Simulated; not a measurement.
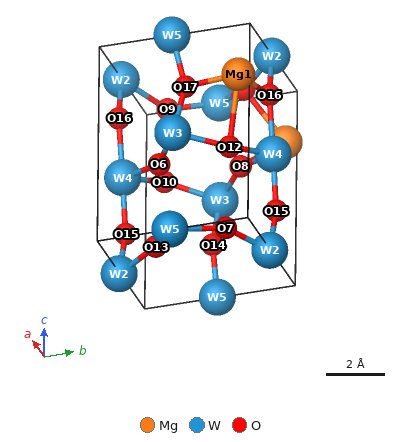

*The structure (ball-and-stick view of the cell of the calculation, seen at an oblique angle; atoms are numbered from 1 in the order of the input).*

**Run report: MgW4O12, field-gradient calculation**

MgW4O12 (P1, 17 atoms in the cell), computed with DFT, r2SCAN, plane-wave PAW, default files, scalar-relativistic, no spin polarisation.

The structure derives from a Materials Project entry. It belongs to a series of runs on one base structure; here: functional r2SCAN. Figures and captions count atoms from 1; the log counts them from 0 in places.

The input
```yaml
crystal:
  lattice:
    - [5.2422921356, 0.0, 0.0]
    - [0.003444722, 5.4951342819, 0.0]
    - [0.0237812687, 0.0764125204, 7.6096478281]
  atoms:
    - { symbol: Mg, position: [0.019568, 0.932562, 0.739095] }
    - { symbol: W, position: [0.505894, 0.989641, 0.005889] }
    - { symbol: W, position: [0.003208, 0.495305, 0.497855] }
    - { symbol: W, position: [0.508524, 0.006501, 0.49761] }
    - { symbol: W, position: [0.998651, 0.481714, 0.003372] }
    - { symbol: O, position: [0.705253, 0.311314, 0.459725] }
    - { symbol: O, position: [0.784735, 0.784932, 0.048094] }
    - { symbol: O, position: [0.276334, 0.716419, 0.551394] }
    - { symbol: O, position: [0.193774, 0.199818, 0.936363] }
    - { symbol: O, position: [0.194654, 0.183825, 0.564139] }
    - { symbol: O, position: [0.272348, 0.732941, 0.94637] }
    - { symbol: O, position: [0.792523, 0.8059, 0.46126] }
    - { symbol: O, position: [0.702487, 0.294089, 0.040204] }
    - { symbol: O, position: [0.097955, 0.478184, 0.238684] }
    - { symbol: O, position: [0.412157, 0.999112, 0.241896] }
    - { symbol: O, position: [0.62838, 0.014961, 0.759411] }
    - { symbol: O, position: [0.916057, 0.54778, 0.758637] }
kpoints:
  mp_grid: { grid: [6, 6, 5] }
scf:
  occupations: { method: fermi_dirac, width: 0.05 }
hamiltonian:
  xc: r2scan
  pseudopotentials: { kind: paw }
output:
  forces: true
  stress: true
  populations: true
  efg:
    quadrupole_moments_barn: { Mg: 0.1994, O: -0.02558 }
    contact_densities: true
```

Run as:
```bash
dft run input.yaml --threads 2 --pin off --max-ram 5120MiB --backend cpu --events-out ev --progress --plain --runs-dir out
```

What the program printed
```
W: output.efg is read without spin–orbit coupling, which moves field gradients at and beside such atoms by some per cent and up to a factor of two; PAW files take it under magnetization.noncollinear and magnetization.spin_orbit
Engine: dft, x86_64-unknown-linux-gnu
Pseudopotentials: kind: paw
Pseudopotential: Mg, paw, valence charge 10, recommended cutoff 500 eV (meta_gga), Mg.paw
Pseudopotential: W, paw, valence charge 14, recommended cutoff 500 eV (meta_gga), W.paw
Pseudopotential: O, paw, valence charge 6, recommended cutoff 500 eV (meta_gga), O.paw
Functional definition: r2SCAN
  parameter k0 = 0.174
  parameter k1 = 0.065
  parameter a1 = 4.9479
  exchange = r2scan_x(k0 = k0, k1 = k1, a1 = a1)
  correlation = r2scan_c
Crystal: 17 atoms, lattice volume = 219.212 Å³
Basis set: ecut = 500 eV, 5571 PW (Γ), exchange–correlation on 160×180×240 points (64 copies of the dense FFT grid, shifted against one another)
Bands: 86, of which v1, the nominal top of the filled ones, is band 69 counted from 1 (68 counted from 0)
Symmetry: 1 space group operations
Space group: P1 (ITA 1), of the structure as read, at distance tolerance 6.0e-5 Å
k-points: 92 of 180 (time reversal used)
Non-local potential: Mg, projectors of the file, l = 0: 3, l = 1: 2, l = 2: 1
Non-local potential: W, projectors of the file, l = 0: 3, l = 1: 2, l = 2: 2, l = 3: 1
Non-local potential: O, projectors of the file, l = 0: 2, l = 1: 2, l = 2: 1
PAW form: soft (Blöchl's): semilocal exchange-correlation on the pseudo side does not see the compensation charge
PAW frozen core: Mg, regenerated for the run's functional (the file was generated under x = pbe(κ = 0.804, μ = 0.2195149727645171), c = pbe(β = 0.06672455060314922))
PAW frozen core: W, regenerated for the run's functional (the file was generated under x = pbe(κ = 0.804, μ = 0.2195149727645171), c = pbe(β = 0.06672455060314922))
PAW frozen core: O, regenerated for the run's functional (the file was generated under x = pbe(κ = 0.804, μ = 0.2195149727645171), c = pbe(β = 0.06672455060314922))
PAW one-centre angular grid: Mg, 302 points (default); XC on 224 Gauss nodes
PAW one-centre angular grid: W, 590 points (default); XC on 160 Gauss nodes
PAW one-centre angular grid: O, 302 points (default); XC on 160 Gauss nodes
Initial density: superposition of atomic densities (neutral atoms: chi_scale 0, normalization atom), corrected by the library's trained network
Initial wavefunctions: pseudopotential atomic-orbital guess
Functional: x = r2scan, c = r2scan; τ floored in thin density (d = 2e-4 eV/Å³)
SCF iter   1: F=—  HF=-50345.858604 eV  |F-HF|=—  |Δ(HF+E_count)|=         —  Δρ=1.03e-2  dr2=2.80e-1  dr2_τ=9.54e-1  ethr=1.77e-3  ⟨swp⟩=6.0  Hψ=28543  notcnv=0  defer=162
preconditioner: auto → LDOS  [metal: Δε(μ)=0.012 eV  Ē_g=11.864 eV  σ=0.050 eV  W_gap=0.06  n_scr=54 (ndim 8)  ℏωp=24.8 eV  f_vac=0.124  D(μ)=5.51/eV (n_scr^D=36)  β→1.0]
SCF iter   2: F=—  HF=-50346.084546 eV  |F-HF|=—  |Δ(HF+E_count)|=   2.26e-1  Δρ=5.87e-3  dr2=6.32e-2  dr2_τ=2.04e-2  ethr=2.03e-4  ⟨swp⟩=2.0  Hψ=16058  notcnv=0  defer=552
SCF iter   3: F=—  HF=-50346.078558 eV  |F-HF|=—  |Δ(HF+E_count)|=   5.99e-3  Δρ=3.52e-3  dr2=2.72e-2  dr2_τ=2.85e-3  ethr=4.58e-5  ⟨swp⟩=2.0  Hψ=12844  notcnv=0  defer=552
SCF iter   4: F=—  HF=-50346.073935 eV  |F-HF|=—  |Δ(HF+E_count)|=   4.62e-3  Δρ=1.16e-3  dr2=2.81e-3  dr2_τ=1.53e-4  ethr=1.97e-5  ⟨swp⟩=2.0  Hψ=10252  notcnv=0  defer=552
SCF iter   5: F=—  HF=-50346.073395 eV  |F-HF|=—  |Δ(HF+E_count)|=   5.41e-4  Δρ=2.90e-4  dr2=1.91e-4  dr2_τ=1.54e-5  ethr=2.04e-6  ⟨swp⟩=2.0  Hψ=11034  notcnv=0  defer=552
SCF iter   6: F=—  HF=-50346.073374 eV  |F-HF|=—  |Δ(HF+E_count)|=   2.11e-5  Δρ=9.86e-5  dr2=2.62e-5  dr2_τ=2.30e-6  ethr=1.38e-7  ⟨swp⟩=2.0  Hψ=13212  notcnv=0  defer=552
SCF iter   7: F=—  HF=-50346.073150 eV  |F-HF|=—  |Δ(HF+E_count)|=   2.24e-4  Δρ=3.40e-5  dr2=3.98e-6  dr2_τ=3.17e-7  ethr=1.90e-8  ⟨swp⟩=2.0  Hψ=10550  notcnv=0  defer=552
SCF iter   8: F=—  HF=-50346.073149 eV  |F-HF|=—  |Δ(HF+E_count)|=   2.28e-7  Δρ=1.20e-5  dr2=5.91e-7  dr2_τ=2.86e-8  ethr=2.88e-9  ⟨swp⟩=2.6  Hψ=11394  notcnv=0  defer=552
SCF iter   9: F=-50346.073149 eV  HF=-50346.073149 eV  |F-HF|=5.04e-8  |Δ(HF+E_count)|=   1.20e-8  Δρ=5.30e-6  dr2=6.26e-8  dr2_τ=1.14e-8  ethr=7.25e-11  ⟨swp⟩=12.6  Hψ=34716  notcnv=0
SCF 1 converged in 9 iterations: F = -50346.073149 eV  dr2 = 6.26e-8
  greatest PAW one-centre occupation: 1.000 electrons in one spin orbital (limit 2), on the Mg atom at site 0 (counted from 0), in its partial waves of l = 0
```

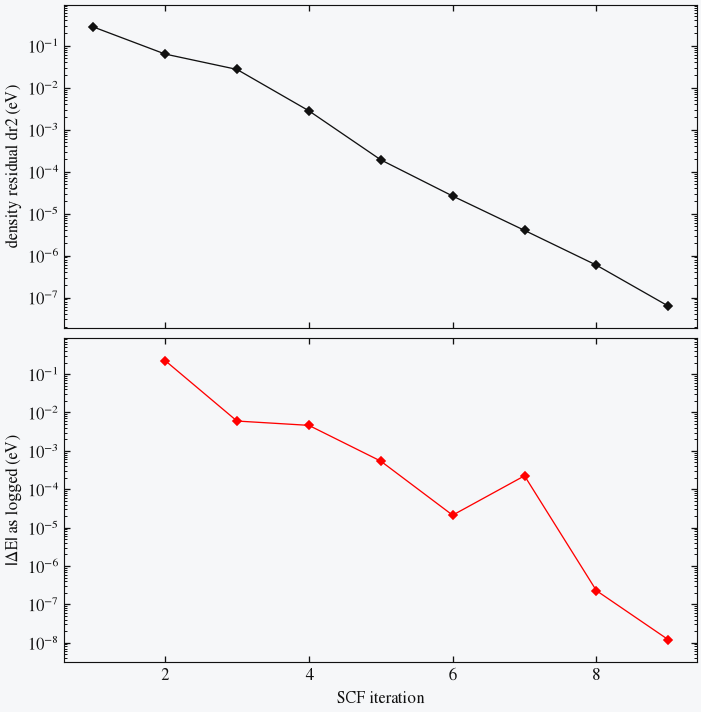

*Convergence of the self-consistent field: density residual dr2 and size of the energy change against the SCF iteration.*

The residual falls at every step.

```
SCF converged after 9 iterations
Free energy (F): -50346.073149 eV
Harris-Foulkes:  -50346.073149 eV  (|F-HF|=5.04e-8)
Internal energy: -50346.027985 eV  (E = F + TS)
E sigma→0 (E₀):  -50346.050567 eV
Entropy (-TS):   -0.045164 eV (-2.657 meV/atom)
Fermi energy:    9.016772 eV
--- Per-component energies (eV) ---
  E_band       = -1689.943008
  E_kinetic    = 3953.191663
  E_local      = -11323.111455  (includes V_loc(G=0)·N_el)
  E_nonlocal   = 655.398808
  E_hartree    = 4110.888287
  E_xc         = -1888.299453
  E_vxc        = -2324.413264  (∫ρ·V_xc dr)
  E_paw        = -36581.254061  (= ΣΔE_a)
  E_vpaw       = -1010.089508  (= ΣTr[D̂ρ^β])
  E_aug_tail   = 0.012080  (compensation charges beyond the density's cutoff)
  E_vtau       = 137.294376  (kinetic-family band-sum trace: ∫τ·v_τ [+ j·A + Jᵃ·Aᵃ] dr)
  E_ewald      = -9270.092561
  E_core_change = -2.761294  (= ΣΔE_core)
  E_smearing   = -0.045164  (= −TS)
  E_closure    = 0.000000  (closes the sum)
  Σ components = -50346.073149   (vs F -50346.073149, Δ=0.00e0)
--- Forces (eV/Å), atoms counted from 1 ---
  atom   1  Mg     0.02114816    -0.03312138     0.40988765
  atom   2  W      0.21298165    -0.24795373     0.06216330
  atom   3  W     -0.23226948     0.61049449     0.03679556
  atom   4  W      0.06283582     0.22542348    -0.26189060
  atom   5  W     -0.47504796    -0.07259519    -0.07293915
  atom   6  O     -0.17099798    -1.34052101     0.47060350
  atom   7  O     -0.62616217     0.13875918    -0.29871556
  atom   8  O      0.62541882     0.69755586    -0.75417708
  atom   9  O     -0.12547677     0.47435835     0.34551015
  atom  10  O     -0.24618697     1.06009498    -0.74715459
  atom  11  O      0.29165830     0.24316718     0.30722725
  atom  12  O      0.04485160    -0.79984543     0.25874521
  atom  13  O      0.59804444    -0.22642187    -0.23485528
  atom  14  O     -0.61437851     0.02024052     1.60736529
  atom  15  O      0.70534551     0.02038034     1.64392341
  atom  16  O     -0.49976588    -0.17658634    -1.35167582
  atom  17  O      0.42799523    -0.59340677    -1.42055296
  max |Σ_I F_I| component: 2.60e-4 eV/Å
--- Stress (GPa, compression-positive) ---
      -13.446406      -0.437795      -0.417168
       -0.437794     -15.721934      -0.027624
       -0.417168      -0.027622     -14.855889
  P = ⅓ Tr σ = -14.6747 GPa (-146.747 kbar)
--- PAW observables at the nuclei: V_zz in 10²¹ V/m², potentials from the cell's mean, atoms counted from 1 ---
  atom   1  Mg V_zz =    +1.214764   η = 0.6717   by run symmetry: allowed   C_q = +5.8569 MHz
            electrostatic potential = -1104.773003 V   contact ρ = 7780.873907 e/Å³
  atom   2  W  V_zz =   -14.633524   η = 0.5153   by run symmetry: allowed
            electrostatic potential = -14800.599592 V   contact ρ = 8818066.352208 e/Å³
  atom   3  W  V_zz =   -33.780059   η = 0.1603   by run symmetry: allowed
            electrostatic potential = -14800.540337 V   contact ρ = 8818001.435518 e/Å³
  atom   4  W  V_zz =   -24.230941   η = 0.3328   by run symmetry: allowed
            electrostatic potential = -14800.498502 V   contact ρ = 8818008.503070 e/Å³
  atom   5  W  V_zz =   -22.466409   η = 0.5065   by run symmetry: allowed
            electrostatic potential = -14800.600763 V   contact ρ = 8818062.785672 e/Å³
  atom   6  O  V_zz =    +2.819899   η = 0.6133   by run symmetry: allowed   C_q = -1.7442 MHz
            electrostatic potential = -623.887572 V   contact ρ = 2152.951979 e/Å³
  atom   7  O  V_zz =    +3.612985   η = 0.5394   by run symmetry: allowed   C_q = -2.2347 MHz
            electrostatic potential = -624.239318 V   contact ρ = 2152.762243 e/Å³
  atom   8  O  V_zz =    +3.178981   η = 0.2337   by run symmetry: allowed   C_q = -1.9663 MHz
            electrostatic potential = -624.048313 V   contact ρ = 2152.442668 e/Å³
  atom   9  O  V_zz =    +4.135879   η = 0.5314   by run symmetry: allowed   C_q = -2.5581 MHz
            electrostatic potential = -624.255914 V   contact ρ = 2152.003364 e/Å³
  atom  10  O  V_zz =    +4.366255   η = 0.4924   by run symmetry: allowed   C_q = -2.7006 MHz
            electrostatic potential = -623.949325 V   contact ρ = 2151.766886 e/Å³
  atom  11  O  V_zz =    +4.392644   η = 0.3018   by run symmetry: allowed   C_q = -2.7169 MHz
            electrostatic potential = -624.361844 V   contact ρ = 2152.154704 e/Å³
  atom  12  O  V_zz =    +2.702279   η = 0.4893   by run symmetry: allowed   C_q = -1.6714 MHz
            electrostatic potential = -623.810166 V   contact ρ = 2152.906085 e/Å³
  atom  13  O  V_zz =    +4.182859   η = 0.2691   by run symmetry: allowed   C_q = -2.5872 MHz
            electrostatic potential = -624.292001 V   contact ρ = 2152.624157 e/Å³
  atom  14  O  V_zz =    -3.575839   η = 0.8709   by run symmetry: allowed   C_q = +2.2117 MHz
            electrostatic potential = -624.033184 V   contact ρ = 2152.921275 e/Å³
  atom  15  O  V_zz =    +3.347601   η = 0.3334   by run symmetry: allowed   C_q = -2.0706 MHz
            electrostatic potential = -624.031642 V   contact ρ = 2152.901559 e/Å³
  atom  16  O  V_zz =    +4.776339   η = 0.6548   by run symmetry: allowed   C_q = -2.9543 MHz
            electrostatic potential = -624.365688 V   contact ρ = 2151.633162 e/Å³
  atom  17  O  V_zz =    +4.919738   η = 0.5420   by run symmetry: allowed   C_q = -3.0430 MHz
            electrostatic potential = -624.425423 V   contact ρ = 2152.042760 e/Å³
--- Band table (eV; the first three rows and the last of 92) ---
  k-point 0: bands = ["-69.8071", "-69.5605", "-69.5509", "-69.5293", "-69.4864", "-34.9417", "-34.9078", "-34.8888", "-33.1410", "-33.1307", "-33.1102", "-33.1020", "-33.1001", "-33.0884", "-33.0395", "-33.0154", "-32.9850", "-32.9517", "-32.9334", "-32.8779", "-12.5457", "-12.1398", "-11.7816", "-11.6696", "-11.5693", "-11.4743", "-10.9158", "-10.7958", "-10.6838", "-10.5984", "-10.5626", "-10.4750", "0.2760", "0.4029", "0.4416", "0.4573", "0.5658", "0.8653", "1.2711", "1.5831", "1.6630", "1.7269", "3.0235", "3.2660", "3.3269", "3.4753", "3.6994", "3.7532", "3.8771", "3.9836", "4.0334", "4.1756", "4.3631", "4.6598", "4.8072", "4.8944", "5.1688", "5.3244", "5.3524", "5.4931", "5.5590", "5.5804", "5.7762", "5.8514", "5.8747", "6.0620", "6.3162", "6.4023", "8.2797", "8.5403", "8.6535", "8.8099", "10.1790", "10.3264", "10.7383", "10.8664", "11.0539", "11.1820", "11.5007", "11.8151", "13.0653", "13.3031", "13.4628", "13.6522", "13.9347", "14.8370"]
  k-point 1: bands = ["-69.8071", "-69.5605", "-69.5509", "-69.5293", "-69.4864", "-34.9417", "-34.9078", "-34.8888", "-33.1408", "-33.1307", "-33.1091", "-33.1020", "-33.0984", "-33.0870", "-33.0392", "-33.0153", "-32.9851", "-32.9521", "-32.9360", "-32.8799", "-12.5117", "-12.1565", "-11.7764", "-11.5907", "-11.5218", "-11.4765", "-10.9124", "-10.8223", "-10.7488", "-10.6222", "-10.6017", "-10.5199", "0.2857", "0.4337", "0.4572", "0.5394", "0.7496", "1.0419", "1.3070", "1.6650", "1.7041", "1.8217", "2.8451", "2.9782", "3.2321", "3.3939", "3.5379", "3.6419", "3.8807", "3.9553", "4.0276", "4.1325", "4.3401", "4.6020", "4.9394", "5.0050", "5.1971", "5.2926", "5.3527", "5.3927", "5.5022", "5.6156", "5.7034", "5.7779", "5.8597", "6.0263", "6.3061", "6.4285", "8.4622", "8.6706", "8.7415", "8.8454", "10.1837", "10.3474", "10.7211", "10.8491", "11.0393", "11.2801", "11.4869", "11.7498", "13.0913", "13.3903", "13.4503", "13.7592", "14.1823", "14.6964"]
  k-point 2: bands = ["-69.8071", "-69.5605", "-69.5509", "-69.5293", "-69.4864", "-34.9417", "-34.9078", "-34.8888", "-33.1404", "-33.1307", "-33.1075", "-33.1022", "-33.0955", "-33.0843", "-33.0385", "-33.0151", "-32.9855", "-32.9529", "-32.9402", "-32.8833", "-12.4482", "-12.1917", "-11.7712", "-11.4848", "-11.4038", "-11.3912", "-10.9937", "-10.8941", "-10.8856", "-10.7282", "-10.6076", "-10.5393", "0.2951", "0.4346", "0.4880", "0.5662", "1.2250", "1.4570", "1.5835", "1.6729", "2.0079", "2.1484", "2.3456", "2.4476", "2.8104", "3.1339", "3.2547", "3.5104", "3.7255", "3.9283", "4.0204", "4.1828", "4.3031", "4.7416", "4.8120", "4.9765", "5.1350", "5.2328", "5.3871", "5.4304", "5.5101", "5.5642", "5.6525", "5.8566", "5.8814", "6.0250", "6.2308", "6.4562", "8.5866", "8.7894", "9.0481", "9.2013", "10.1066", "10.3347", "10.3999", "10.8992", "11.0062", "11.3826", "11.4451", "11.6865", "13.1117", "13.4315", "13.5550", "14.0546", "14.5777", "14.8993"]
  k-point 91: bands = ["-69.8071", "-69.5605", "-69.5510", "-69.5293", "-69.4864", "-34.9419", "-34.9078", "-34.8887", "-33.1439", "-33.1340", "-33.1125", "-33.1027", "-33.0926", "-33.0830", "-33.0343", "-33.0156", "-32.9846", "-32.9509", "-32.9400", "-32.8835", "-12.0410", "-12.0373", "-11.8363", "-11.8095", "-11.4025", "-11.3335", "-11.0941", "-10.9330", "-10.8897", "-10.7677", "-10.7086", "-10.5450", "0.2513", "0.3418", "0.4030", "0.4397", "1.3319", "1.6024", "1.7300", "2.0231", "2.1436", "2.5749", "2.7262", "2.8384", "3.0825", "3.3136", "3.4338", "3.4927", "3.6805", "4.0411", "4.1383", "4.2188", "4.2686", "4.3095", "4.4210", "4.4806", "4.7176", "4.7857", "4.8609", "5.1039", "5.2743", "5.3207", "5.4583", "5.5151", "5.6039", "5.7591", "6.0462", "6.2537", "8.9629", "9.1974", "9.9536", "10.0348", "10.1409", "10.4687", "10.6283", "10.8883", "10.9705", "11.0690", "11.3796", "11.4829", "13.2468", "13.5305", "13.8130", "14.0711", "15.1353", "15.3965"]
--- Löwdin populations: 17 sites ---
  site symbol       q [e]
     0     Mg      8.3653
     1      W     12.1030
     2      W     12.1955
     3      W     12.1892
     4      W     12.1004
     5      O      6.6023
     6      O      6.6434
     7      O      6.7203
     8      O      6.7709
     9      O      6.7997
    10      O      6.7442
    11      O      6.6383
    12      O      6.6235
    13      O      6.6126
    14      O      6.5938
    15      O      6.8436
    16      O      6.7750
  spilling = 0.004921 (of n_electrons = 138.000000)
```

File populations.tsv
```
# site	symbol	l	j	q
# orbitals = lowdin
# n_electrons = 138.000000
# spilling = 0.004921
0	Mg	0_2S	-	1.997517
0	Mg	0_3S	-	0.368071
0	Mg	1_2P	-	5.999687
1	W	0_5S	-	1.978883
1	W	0_6S	-	0.450978
1	W	1_5P	-	5.982943
1	W	2_5D	-	3.690159
2	W	0_5S	-	1.981116
2	W	0_6S	-	0.453247
2	W	1_5P	-	5.986568
2	W	2_5D	-	3.774614
3	W	0_5S	-	1.980944
3	W	0_6S	-	0.454964
3	W	1_5P	-	5.986265
3	W	2_5D	-	3.766980
4	W	0_5S	-	1.979024
4	W	0_6S	-	0.449228
4	W	1_5P	-	5.983112
4	W	2_5D	-	3.689061
5	O	0_2S	-	1.764313
5	O	1_2P	-	4.837982
6	O	0_2S	-	1.769069
6	O	1_2P	-	4.874318
7	O	0_2S	-	1.776694
7	O	1_2P	-	4.943602
8	O	0_2S	-	1.778103
8	O	1_2P	-	4.992772
9	O	0_2S	-	1.778222
9	O	1_2P	-	5.021481
10	O	0_2S	-	1.774541
10	O	1_2P	-	4.969642
11	O	0_2S	-	1.770349
11	O	1_2P	-	4.867902
12	O	0_2S	-	1.761730
12	O	1_2P	-	4.861815
13	O	0_2S	-	1.767803
13	O	1_2P	-	4.844752
14	O	0_2S	-	1.762696
14	O	1_2P	-	4.831143
15	O	0_2S	-	1.785018
15	O	1_2P	-	5.058602
16	O	0_2S	-	1.779769
16	O	1_2P	-	4.995252
```

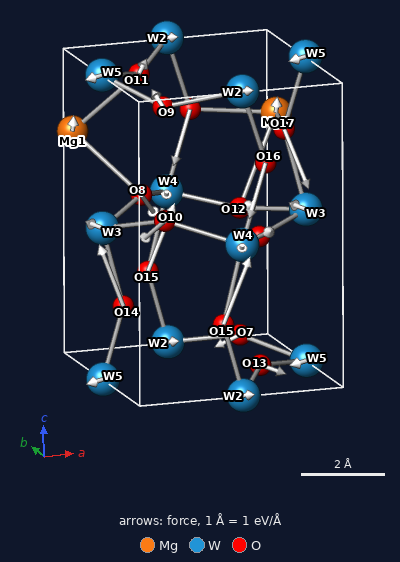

*Forces on the atoms as white arrows (ball-and-stick view of the cell of the calculation, seen slightly off an axis; atoms are numbered from 1 in the order of the input).*

The largest act on O15 (1.79 eV/Å); O14 (1.72 eV/Å); O17 (1.60 eV/Å); O16 (1.45 eV/Å), among others. The geometry is not a stationary point of this energy.

Summary

| quantity | value |
| --- | --- |
| outcome | converged |
| space group (tolerance 0.01 Å) | P1 (1) |
| electrons treated | 138 |
| free energy | −50346.0731 eV |
| Fermi energy | 9.017 eV |
| pressure | −14.67 GPa |
| field gradient V_zz (10²¹ V/m²) | Mg 1.21, W −14.63, W −33.78, W −24.23, W −22.47, O 2.82, O 3.61, O 3.18 (the first 8 of 17 sites) |
| largest force (length of the vector) | 1.789 eV/Å |
| hardware | 2 threads of Intel Xeon @ 2.50GHz (Skylake/Cascade Lake), 189 GiB of memory available, shared host |
| wall time | 8.6 min (CPU time 12 min) |
| peak memory | 1.9 GiB |

Warnings of the run: the field gradients leave out spin–orbit coupling. Spin–orbit coupling is left out, which matters for W. The cell is under a tension of 14.7 GPa at this level, so it is not at its equilibrium volume.
